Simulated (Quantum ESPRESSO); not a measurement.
# CsCl: crystal structure

CsCl (space group Fm3̄m, No. 225), a = 6.779 Å. Cell and atoms were relaxed with PBEsol with D3(BJ) dispersion in Quantum ESPRESSO.

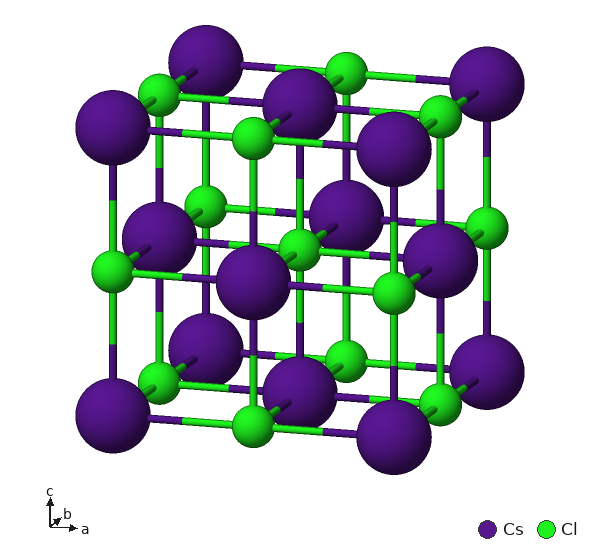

The picture shows more atoms than one cell owns: a corner is shared by eight cells, an edge by four and a face by two. That gives:

| element | place | drawn | share of each | atoms |
| --- | --- | --- | --- | --- |
| Cs | at a corner | 8 | 1/8 | 1 |
| Cs | on a face | 6 | 1/2 | 3 |
| Cl | on an edge | 12 | 1/4 | 3 |
| Cl | inside | 1 | 1 | 1 |

So the cell holds 4 Cs and 4 Cl, which is four formula units of CsCl.

Its volume is 311.53 Å³ and the atoms in it weigh 673.42 u, so the density is 673.42 × 1.6605 / 311.53 = 3.59 g/cm³.

This is not the usual form of CsCl, which has the space group Pm3̄m.

Run time: 20 s on 8 MPI ranks of Arm Neoverse V2, shared host (Quantum ESPRESSO's pw.x, cell relaxation, PBEsol+D3(BJ), CsCl, 2 atoms, k-mesh 4×4×4, cutoff 612.3 eV).

[This study's Quantum ESPRESSO runs used version 7.5.]
